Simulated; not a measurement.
## Geometry relaxation, with input and output: LuSnPd (part 1 of 3)

System: LuSnPd (12 atoms in the cell).
Method: DFT PBE, scalar-relativistic, plane waves, PAW, no spin polarisation.

The structure derives from an entry of the Crystallography Open Database. It belongs to a series of runs on one base structure; here: Gd -> Lu on all its sites, cell and atoms relaxed. Figures and captions count atoms from 1; the log counts them from 0 in places.

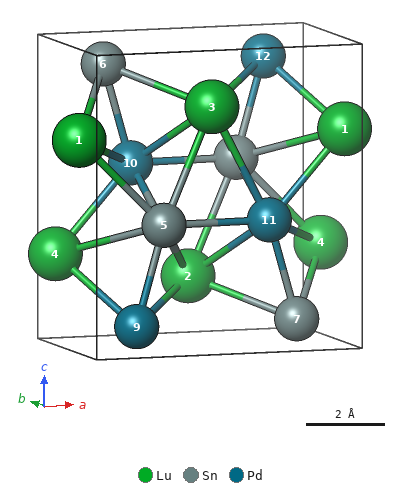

The input geometry (ball-and-stick view of the cell of the calculation, seen slightly off an axis; atoms are numbered from 1 in the order of the input). An atom can appear more than once, as a periodic image.

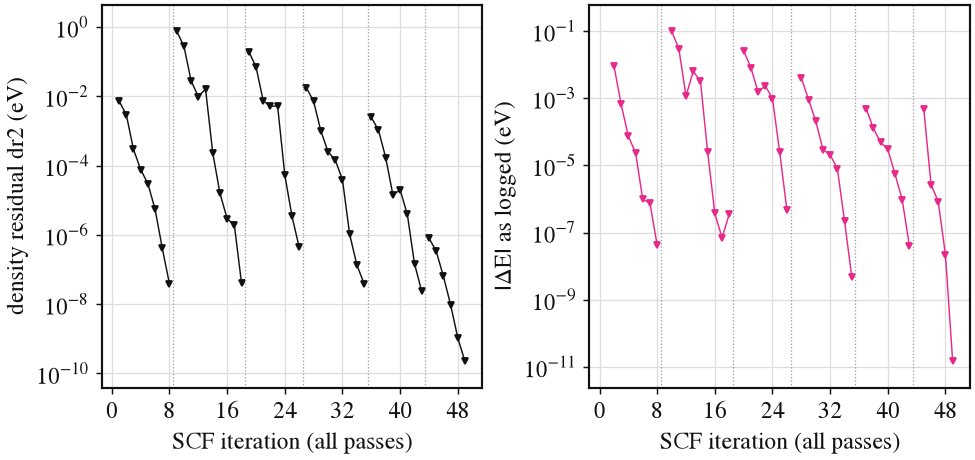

Convergence of the self-consistent field: density residual dr2 and size of the energy change against the SCF iteration. The dotted lines part the SCF passes of the relaxation: geometry steps, rejected trials and re-solves on a re-selected basis. The 6 passes take 6 to 10 iterations each, 49 in all.

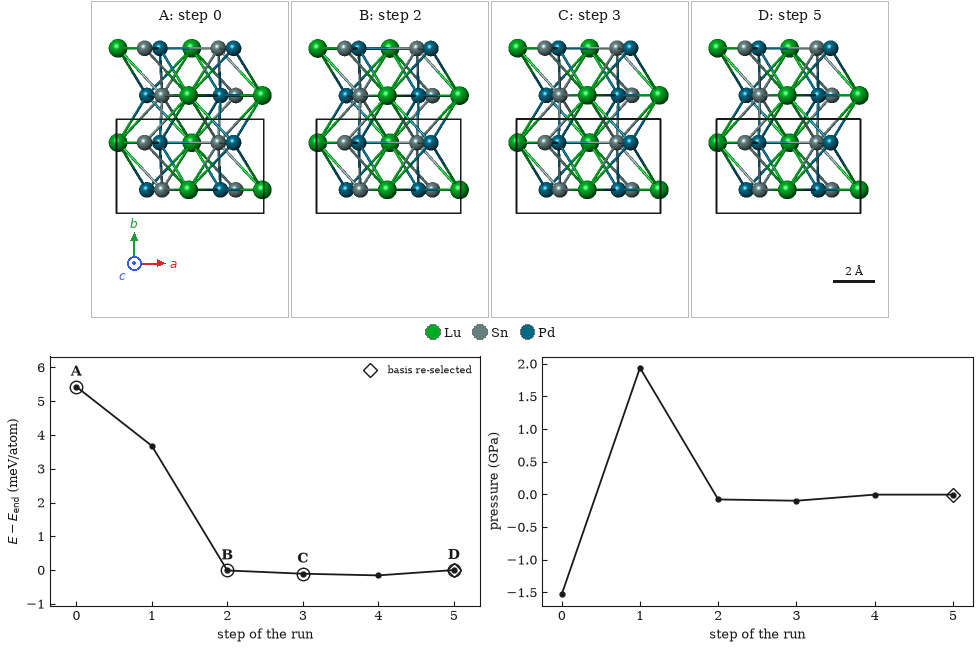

Frames of the relaxation (ball-and-stick view of the cell of the calculation, repeated 1 × 2 × 1, along the c axis) above the curves, on which the letters mark them (the first geometry is step 0 here and step 1 in the log).

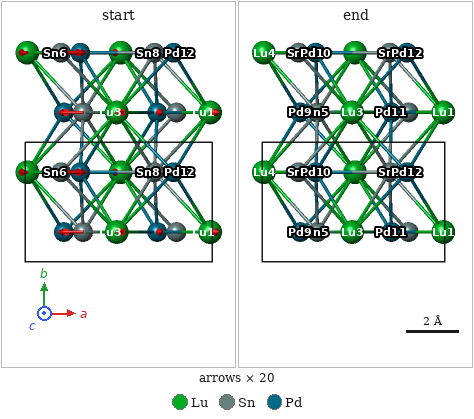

Before (left) and after (right) the relaxation, at one scale (ball-and-stick view of the cell of the calculation, repeated 1 × 2 × 1, along the c axis). The red arrows give the displacements (without the part carried along by the change of the cell), magnified 20 times. The largest moves relative to the cell, 0.052 Å, are those of Sn5, Sn6, Sn7 and Sn8. Largest moves by element: Sn 0.052 Å, Lu 0.030 Å, Pd 0.023 Å. The drawn cell changes as follows: a 7.224 → 7.056 Å (−2.3 %), b 4.626 → 4.627 Å (0.0 %), c 7.893 → 7.915 Å (+0.3 %); the volume changes by −2.0 %. Among the contacts that change: Lu1–Sn5 3.258 → 3.204 Å, Lu1–Pd9 3.380 → 3.327 Å, Lu1–Sn8 3.295 → 3.246 Å, Lu1–Pd10 3.331 → 3.294 Å. The space group stays Pnma (No. 62). The energy falls by 5.6 meV per atom in 4 geometry steps. The largest force component goes from 0.1 to 0.0079 eV/Å. Pressure: −1.53 GPa at the start and 0.00 GPa at the end. A last SCF at the same geometry on a re-selected plane-wave basis shifts the energy by +0.2 meV per atom. (Atoms are counted from 1 in the order of the input.)

The input and output of the run follow.

### The input
```yaml
crystal:
  lattice:
    - [7.2240801109, 0.0, 0.0]
    - [0.0, 4.6255562404, 0.0]
    - [0.0, 0.0, 7.8925880753]
  atoms:
    - { symbol: Lu, position: [-0.0105283494, 0.25, 0.7043447489] }
    - { symbol: Lu, position: [0.5105283494, 0.75, 0.2043447489] }
    - { symbol: Lu, position: [0.4894716506, 0.25, 0.7956552511] }
    - { symbol: Lu, position: [0.0105283494, 0.75, 0.2956552511] }
    - { symbol: Sn, position: [0.3090701507, 0.25, 0.4130135083] }
    - { symbol: Sn, position: [0.1909298493, 0.75, 0.9130135083] }
    - { symbol: Sn, position: [0.8090701507, 0.25, 0.0869864917] }
    - { symbol: Sn, position: [0.6909298493, 0.75, 0.5869864917] }
    - { symbol: Pd, position: [0.2058980103, 0.25, 0.0839622503] }
    - { symbol: Pd, position: [0.2941019897, 0.75, 0.5839622503] }
    - { symbol: Pd, position: [0.7058980103, 0.25, 0.4160377497] }
    - { symbol: Pd, position: [0.7941019897, 0.75, 0.9160377497] }
basis:
  ecutwfc: 420
kpoints:
  mp_grid: { grid: [4, 8, 4] }
hamiltonian:
  xc: pbe
scf:
  occupations: { method: gaussian, width: 0.05 }
output:
  forces: true
  stress: true
  eigenvalues: true
relax:
  adjacent_minimum: "off"
  f_tol: 0.01
  max_steps: 50
  cell: { stress_tol: 0.1 }
```

Launch command:
```bash
dft run input.yaml --threads 8 --pin off --max-ram 14336MiB --backend cpu --events-out ev --progress --plain --runs-dir out
```

### The program's output
```
Engine: dft, aarch64-unknown-linux-gnu
Pseudopotentials: kind: paw
Pseudopotential: Lu, paw, valence charge 25, recommended cutoff 420 eV (normal), Lu.paw
Pseudopotential: Sn, paw, valence charge 14, recommended cutoff 420 eV (normal), Sn.paw
Pseudopotential: Pd, paw, valence charge 18, recommended cutoff 420 eV (normal), Pd.paw
Functional definition: PBE
  parameter kappa = 0.804
  parameter beta = 0.06672455060314922
  exchange = pbe_x(kappa = kappa, mu = beta*pi^2/3)
  correlation = pbe_c(beta = beta)
Crystal: 12 atoms, lattice volume = 263.734 Å³
Basis set: ecut = 420 eV, 5193 PW (Γ), exchange–correlation on 100×64×108 points (8 copies of the dense FFT grid, shifted against one another)
Bands: 137, of which v1, the nominal top of the filled ones, is band 114 counted from 1 (113 counted from 0)
Symmetry: 8 space group operations
Space group: Pnma (ITA 62), of the structure as read, at distance tolerance 6.4e-5 Å
k-points: 45 of 128
Non-local potential: Lu, projectors of the file, l = 0: 3, l = 1: 2, l = 2: 2, l = 3: 3
Non-local potential: Sn, projectors of the file, l = 0: 2, l = 1: 2, l = 2: 2, l = 3: 2
Non-local potential: Pd, projectors of the file, l = 0: 2, l = 1: 2, l = 2: 2, l = 3: 1
PAW form: soft (Blöchl's): semilocal exchange-correlation on the pseudo side does not see the compensation charge
PAW one-centre angular grid: Lu, 590 points (default); XC on 64 Gauss nodes
PAW one-centre angular grid: Sn, 590 points (default); XC on 64 Gauss nodes
PAW one-centre angular grid: Pd, 590 points (default); XC on 64 Gauss nodes
Initial density: superposition of atomic densities (neutral atoms: chi_scale 0, normalization atom), corrected by the library's trained network
Initial wavefunctions: pseudopotential atomic-orbital guess
Functional: x = pbe(κ = 0.804, μ = 0.2195149727645171), c = pbe(β = 0.06672455060314922)
SCF iter   1: F=—  HF=-110928.005262 eV  |F-HF|=—  |Δ(HF+E_count)|=         —  Δρ=2.19e-3  dr2=7.40e-3  ethr=1.77e-3  ⟨swp⟩=6.1  Hψ=26159  notcnv=0  defer=166
preconditioner: auto → Kerker (q_TF=auto, 2.663 Å⁻¹)  [metal: Δε(μ)=0.010 eV  Ē_g=13.887 eV  σ=0.050 eV  W_gap=0.11  n_scr=74 (ndim 8)  ℏωp=31.4 eV  f_vac=0.000  D(μ)=7.77/eV (n_scr^D=54)]
SCF iter   2: F=—  HF=-110927.995970 eV  |F-HF|=—  |Δ(HF+E_count)|=   9.29e-3  Δρ=1.31e-3  dr2=3.00e-3  ethr=3.25e-6  ⟨swp⟩=3.5  Hψ=17242  notcnv=0  defer=530
SCF iter   3: F=—  HF=-110927.996631 eV  |F-HF|=—  |Δ(HF+E_count)|=   6.61e-4  Δρ=3.21e-4  dr2=2.97e-4  ethr=1.32e-6  ⟨swp⟩=2.0  Hψ=8244  notcnv=0  defer=530
SCF iter   4: F=—  HF=-110927.996558 eV  |F-HF|=—  |Δ(HF+E_count)|=   7.37e-5  Δρ=1.94e-4  dr2=7.76e-5  ethr=1.30e-7  ⟨swp⟩=3.0  Hψ=12692  notcnv=0  defer=530
SCF iter   5: F=—  HF=-110927.996534 eV  |F-HF|=—  |Δ(HF+E_count)|=   2.40e-5  Δρ=1.07e-4  dr2=3.03e-5  ethr=3.40e-8  ⟨swp⟩=3.0  Hψ=12046  notcnv=0  defer=530
SCF iter   6: F=—  HF=-110927.996535 eV  |F-HF|=—  |Δ(HF+E_count)|=   9.78e-7  Δρ=4.14e-5  dr2=5.54e-6  ethr=1.33e-8  ⟨swp⟩=2.0  Hψ=9601  notcnv=0  defer=530
SCF iter   7: F=—  HF=-110927.996534 eV  |F-HF|=—  |Δ(HF+E_count)|=   7.47e-7  Δρ=1.03e-5  dr2=4.11e-7  ethr=2.43e-9  ⟨swp⟩=2.0  Hψ=10074  notcnv=0  defer=530
SCF iter   8: F=-110927.996534 eV  HF=-110927.996534 eV  |F-HF|=1.97e-8  |Δ(HF+E_count)|=   4.21e-8  Δρ=2.95e-6  dr2=3.83e-8  ethr=4.39e-11  ⟨swp⟩=12.8  Hψ=43982  notcnv=0
SCF 1 converged in 8 iterations: F = -110927.996534 eV  dr2 = 3.83e-8
  greatest PAW one-centre occupation: 0.999 electrons in one spin orbital (limit 2), on the Pd atom at site 11 (counted from 0), in its partial waves of l = 0
relax step   1: F+E_penalty+E_count = -110927.99653389 eV  Δ(F+E_penalty+E_count) = +0.000e0 eV  max|allowed force component| = 1.037e-1 eV/Å  Δτ_max = 0.0000 Å  P = -1.528 GPa  Ω = 263.734 Å³  (8 SCF iters, dr2 threshold 1.00e-7 eV, accepted)
Crystal: 12 atoms, lattice volume = 253.124 Å³
Basis set: ecut = 420 eV, 4951 PW (Γ), exchange–correlation on 100×64×108 points (8 copies of the dense FFT grid, shifted against one another)
Initial density: handed on by an earlier stage of this run
Initial wavefunctions: those handed on with the density
iter 1 solved again at ethr=3.36e-4 eV; its pass at ethr=3.10e-3 eV (dr2=7.66e-1 eV) is discarded
SCF iter   1: F=—  HF=-110928.155965 eV  |F-HF|=—  |Δ(HF+E_count)|=         —  Δρ=1.26e-2  dr2=7.65e-1  ethr=3.36e-4  ⟨swp⟩=4.5  Hψ=41231  notcnv=0
preconditioner: auto → Kerker (q_TF=auto, 2.681 Å⁻¹)  [metal: Δε(μ)=0.045 eV  Ē_g=13.978 eV  σ=0.050 eV  W_gap=0.46  n_scr=72 (ndim 8)  ℏωp=32.0 eV  f_vac=0.000  D(μ)=4.23/eV (n_scr^D=20)]
SCF iter   2: F=—  HF=-110928.056336 eV  |F-HF|=—  |Δ(HF+E_count)|=   9.96e-2  Δρ=7.14e-3  dr2=2.82e-1  ethr=3.36e-4  ⟨swp⟩=3.5  Hψ=8368  notcnv=0
SCF iter   3: F=—  HF=-110928.026014 eV  |F-HF|=—  |Δ(HF+E_count)|=   3.03e-2  Δρ=3.65e-3  dr2=2.82e-2  ethr=1.24e-4  ⟨swp⟩=4.6  Hψ=11985  notcnv=0  defer=4
SCF iter   4: F=—  HF=-110928.027189 eV  |F-HF|=—  |Δ(HF+E_count)|=   1.17e-3  Δρ=2.07e-3  dr2=9.85e-3  ethr=1.23e-5  ⟨swp⟩=3.0  Hψ=17380  notcnv=0  defer=737
SCF iter   5: F=—  HF=-110928.020853 eV  |F-HF|=—  |Δ(HF+E_count)|=   6.34e-3  Δρ=2.38e-3  dr2=1.65e-2  ethr=4.32e-6  ⟨swp⟩=4.0  Hψ=15454  notcnv=0  defer=737
SCF iter   6: F=—  HF=-110928.017578 eV  |F-HF|=—  |Δ(HF+E_count)|=   3.27e-3  Δρ=3.11e-4  dr2=2.37e-4  ethr=4.32e-6  ⟨swp⟩=2.2  Hψ=11309  notcnv=0  defer=746
SCF iter   7: F=—  HF=-110928.017553 eV  |F-HF|=—  |Δ(HF+E_count)|=   2.53e-5  Δρ=9.45e-5  dr2=1.60e-5  ethr=1.04e-7  ⟨swp⟩=3.2  Hψ=13477  notcnv=0  defer=746
SCF iter   8: F=—  HF=-110928.017553 eV  |F-HF|=—  |Δ(HF+E_count)|=   3.70e-7  Δρ=4.30e-5  dr2=2.95e-6  ethr=7.00e-9  ⟨swp⟩=2.9  Hψ=12710  notcnv=0  defer=746
SCF iter   9: F=—  HF=-110928.017553 eV  |F-HF|=—  |Δ(HF+E_count)|=   7.03e-8  Δρ=2.77e-5  dr2=1.92e-6  ethr=5.26e-10  ⟨swp⟩=16.2  Hψ=51770  notcnv=0
SCF iter  10: F=-110928.017553 eV  HF=-110928.017553 eV  |F-HF|=2.95e-8  |Δ(HF+E_count)|=   3.52e-7  Δρ=3.42e-6  dr2=3.98e-8  ethr=5.26e-10  ⟨swp⟩=5.3  Hψ=34453  notcnv=0
SCF 2 converged in 10 iterations: F = -110928.017553 eV  dr2 = 3.98e-8
relax step   2: F+E_penalty+E_count = -110928.01755301 eV  Δ(F+E_penalty+E_count) = -2.102e-2 eV  max|allowed force component| = 9.411e-2 eV/Å  Δτ_max = 0.0541 Å  P = +1.938 GPa  Ω = 253.124 Å³  energy of the carried Pulay correction = +4.431e-3 eV  (10 SCF iters, dr2 threshold 1.20e-6 eV, accepted)
Crystal: 12 atoms, lattice volume = 258.719 Å³
Basis set: ecut = 420 eV, 5067 PW (Γ), exchange–correlation on 100×64×108 points (8 copies of the dense FFT grid, shifted against one another)
iter 1 solved again at ethr=8.64e-5 eV; its pass at ethr=3.10e-3 eV (dr2=1.97e-1 eV) is discarded
SCF iter   1: F=—  HF=-110928.097798 eV  |F-HF|=—  |Δ(HF+E_count)|=         —  Δρ=6.06e-3  dr2=1.97e-1  ethr=8.64e-5  ⟨swp⟩=3.5  Hψ=34319  notcnv=0
preconditioner: auto → Kerker (q_TF=auto, 2.671 Å⁻¹)  [metal: Δε(μ)=0.033 eV  Ē_g=13.948 eV  σ=0.050 eV  W_gap=0.33  n_scr=74 (ndim 8)  ℏωp=31.7 eV  f_vac=0.000  D(μ)=5.15/eV (n_scr^D=34)]
SCF iter   2: F=—  HF=-110928.071743 eV  |F-HF|=—  |Δ(HF+E_count)|=   2.61e-2  Δρ=3.37e-3  dr2=7.22e-2  ethr=8.64e-5  ⟨swp⟩=1.1  Hψ=6196  notcnv=0
SCF iter   3: F=—  HF=-110928.063581 eV  |F-HF|=—  |Δ(HF+E_count)|=   8.16e-3  Δρ=1.85e-3  dr2=7.56e-3  ethr=3.17e-5  ⟨swp⟩=3.2  Hψ=9642  notcnv=0
SCF iter   4: F=—  HF=-110928.065131 eV  |F-HF|=—  |Δ(HF+E_count)|=   1.55e-3  Δρ=1.36e-3  dr2=5.21e-3  ethr=3.31e-6  ⟨swp⟩=3.0  Hψ=16065  notcnv=0
SCF iter   5: F=—  HF=-110928.062781 eV  |F-HF|=—  |Δ(HF+E_count)|=   2.35e-3  Δρ=1.26e-3  dr2=5.30e-3  ethr=2.28e-6  ⟨swp⟩=3.0  Hψ=11463  notcnv=0  defer=10
SCF iter   6: F=—  HF=-110928.061802 eV  |F-HF|=—  |Δ(HF+E_count)|=   9.79e-4  Δρ=1.49e-4  dr2=5.42e-5  ethr=2.28e-6  ⟨swp⟩=2.7  Hψ=10898  notcnv=0  defer=10
SCF iter   7: F=—  HF=-110928.061827 eV  |F-HF|=—  |Δ(HF+E_count)|=   2.49e-5  Δρ=2.75e-5  dr2=3.42e-6  ethr=2.38e-8  ⟨swp⟩=3.0  Hψ=13567  notcnv=0  defer=10
SCF iter   8: F=-110928.061826 eV  HF=-110928.061826 eV  |F-HF|=4.51e-7  |Δ(HF+E_count)|=   4.71e-7  Δρ=9.21e-6  dr2=4.39e-7  ethr=5.26e-10  ⟨swp⟩=14.3  Hψ=48250  notcnv=0
SCF 3 converged in 8 iterations: F = -110928.061826 eV  dr2 = 4.39e-7
relax step   3: F+E_penalty+E_count = -110928.06182568 eV  Δ(F+E_penalty+E_count) = -4.427e-2 eV  max|allowed force component| = 1.971e-2 eV/Å  Δτ_max = 0.0153 Å  P = -0.077 GPa  Ω = 258.719 Å³  energy of the carried Pulay correction = +2.072e-3 eV  (8 SCF iters, dr2 threshold 1.20e-6 eV, accepted)
Crystal: 12 atoms, lattice volume = 258.671 Å³
iter 1 solved again at ethr=8.01e-6 eV; its pass at ethr=3.10e-3 eV (dr2=1.83e-2 eV) is discarded
SCF iter   1: F=—  HF=-110928.068185 eV  |F-HF|=—  |Δ(HF+E_count)|=         —  Δρ=2.46e-3  dr2=1.78e-2  ethr=8.01e-6  ⟨swp⟩=3.4  Hψ=28744  notcnv=0
preconditioner: auto → Kerker (q_TF=auto, 2.672 Å⁻¹)  [metal: Δε(μ)=0.029 eV  Ē_g=13.934 eV  σ=0.050 eV  W_gap=0.32  n_scr=74 (ndim 8)  ℏωp=31.7 eV  f_vac=0.000  D(μ)=4.73/eV (n_scr^D=30)]
SCF iter   2: F=—  HF=-110928.064157 eV  |F-HF|=—  |Δ(HF+E_count)|=   4.03e-3  Δρ=1.43e-3  dr2=7.17e-3  ethr=7.80e-6  ⟨swp⟩=2.2  Hψ=6710  notcnv=0
SCF iter   3: F=—  HF=-110928.063239 eV  |F-HF|=—  |Δ(HF+E_count)|=   9.18e-4  Δρ=8.16e-4  dr2=1.01e-3  ethr=3.15e-6  ⟨swp⟩=3.0  Hψ=13621  notcnv=0
SCF iter   4: F=—  HF=-110928.063026 eV  |F-HF|=—  |Δ(HF+E_count)|=   2.12e-4  Δρ=2.79e-4  dr2=2.53e-4  ethr=4.43e-7  ⟨swp⟩=3.0  Hψ=15587  notcnv=0
SCF iter   5: F=—  HF=-110928.062997 eV  |F-HF|=—  |Δ(HF+E_count)|=   2.98e-5  Δρ=2.17e-4  dr2=1.46e-4  ethr=1.11e-7  ⟨swp⟩=2.1  Hψ=9725  notcnv=0
SCF iter   6: F=—  HF=-110928.062976 eV  |F-HF|=—  |Δ(HF+E_count)|=   2.06e-5  Δρ=1.14e-4  dr2=3.94e-5  ethr=6.41e-8  ⟨swp⟩=2.1  Hψ=10211  notcnv=0
SCF iter   7: F=—  HF=-110928.062984 eV  |F-HF|=—  |Δ(HF+E_count)|=   8.06e-6  Δρ=1.79e-5  dr2=1.04e-6  ethr=1.73e-8  ⟨swp⟩=3.2  Hψ=14186  notcnv=0
SCF iter   8: F=—  HF=-110928.062984 eV  |F-HF|=—  |Δ(HF+E_count)|=   2.20e-7  Δρ=6.11e-6  dr2=1.36e-7  ethr=4.58e-10  ⟨swp⟩=2.5  Hψ=12919  notcnv=0
SCF iter   9: F=-110928.062984 eV  HF=-110928.062984 eV  |F-HF|=3.04e-8  |Δ(HF+E_count)|=   4.86e-9  Δρ=3.22e-6  dr2=3.93e-8  ethr=4.61e-11  ⟨swp⟩=9.2  Hψ=39210  notcnv=0
SCF 4 converged in 9 iterations: F = -110928.062984 eV  dr2 = 3.93e-8
relax step   4: F+E_penalty+E_count = -110928.06298382 eV  Δ(F+E_penalty+E_count) = -1.158e-3 eV  max|allowed force component| = 3.456e-2 eV/Å  Δτ_max = 0.0144 Å  P = -0.097 GPa  Ω = 258.671 Å³  energy of the carried Pulay correction = +2.092e-3 eV  (9 SCF iters, dr2 threshold 1.05e-7 eV, accepted)
Crystal: 12 atoms, lattice volume = 258.423 Å³
iter 1 solved again at ethr=1.08e-6 eV; its pass at ethr=3.10e-3 eV (dr2=2.45e-3 eV) is discarded
SCF iter   1: F=—  HF=-110928.064220 eV  |F-HF|=—  |Δ(HF+E_count)|=         —  Δρ=8.42e-4  dr2=2.48e-3  ethr=1.08e-6  ⟨swp⟩=3.4  Hψ=22900  notcnv=0
preconditioner: auto → Kerker (q_TF=auto, 2.672 Å⁻¹)  [metal: Δε(μ)=0.008 eV  Ē_g=13.937 eV  σ=0.050 eV  W_gap=0.09  n_scr=74 (ndim 8)  ℏωp=31.7 eV  f_vac=0.000  D(μ)=4.78/eV (n_scr^D=34)]
SCF iter   2: F=—  HF=-110928.063727 eV  |F-HF|=—  |Δ(HF+E_count)|=   4.93e-4  Δρ=5.16e-4  dr2=1.06e-3  ethr=1.08e-6  ⟨swp⟩=1.3  Hψ=6186  notcnv=0
SCF iter   3: F=—  HF=-110928.063600 eV  |F-HF|=—  |Δ(HF+E_count)|=   1.27e-4  Δρ=2.85e-4  dr2=1.71e-4  ethr=4.66e-7  ⟨swp⟩=2.4  Hψ=10967  notcnv=0
SCF iter   4: F=—  HF=-110928.063551 eV  |F-HF|=—  |Δ(HF+E_count)|=   4.88e-5  Δρ=8.22e-5  dr2=1.44e-5  ethr=7.52e-8  ⟨swp⟩=3.0  Hψ=16251  notcnv=0
SCF iter   5: F=—  HF=-110928.063581 eV  |F-HF|=—  |Δ(HF+E_count)|=   3.03e-5  Δρ=7.60e-5  dr2=2.01e-5  ethr=6.30e-9  ⟨swp⟩=4.1  Hψ=17139  notcnv=0
SCF iter   6: F=—  HF=-110928.063576 eV  |F-HF|=—  |Δ(HF+E_count)|=   5.56e-6  Δρ=3.16e-5  dr2=3.94e-6  ethr=6.30e-9  ⟨swp⟩=2.0  Hψ=9242  notcnv=0
SCF iter   7: F=—  HF=-110928.063575 eV  |F-HF|=—  |Δ(HF+E_count)|=   9.53e-7  Δρ=7.44e-6  dr2=1.47e-7  ethr=1.73e-9  ⟨swp⟩=2.9  Hψ=12582  notcnv=0
SCF iter   8: F=-110928.063575 eV  HF=-110928.063575 eV  |F-HF|=1.69e-8  |Δ(HF+E_count)|=   4.02e-8  Δρ=3.47e-6  dr2=2.35e-8  ethr=4.15e-11  ⟨swp⟩=11.5  Hψ=42661  notcnv=0
SCF 5 converged in 8 iterations: F = -110928.063575 eV  dr2 = 2.35e-8
relax step   5: F+E_penalty+E_count = -110928.06357487 eV  Δ(F+E_penalty+E_count) = -5.910e-4 eV  max|allowed force component| = 7.842e-3 eV/Å  Δτ_max = 0.0053 Å  P = -0.003 GPa  Ω = 258.423 Å³  energy of the carried Pulay correction = +2.196e-3 eV  (8 SCF iters, dr2 threshold 9.46e-8 eV, accepted)
Basis set: ecut = 420 eV, 5067 PW (Γ), exchange–correlation on 96×64×108 points (8 copies of the dense FFT grid, shifted against one another)
Initial wavefunctions: pseudopotential atomic-orbital guess (no wavefunctions were taken with the density)
iter 1 solved again at ethr=1.16e-7 eV; its pass at ethr=3.10e-3 eV (dr2=2.64e-4 eV) is discarded
```

Timing: the PBE cell relaxation behind this (12 atoms in its input) took 2.3 min of wall time on 8 threads of Arm Neoverse V2, with a peak memory of 2.4 GiB. The host was shared, so the time is rough. The program was a development build.
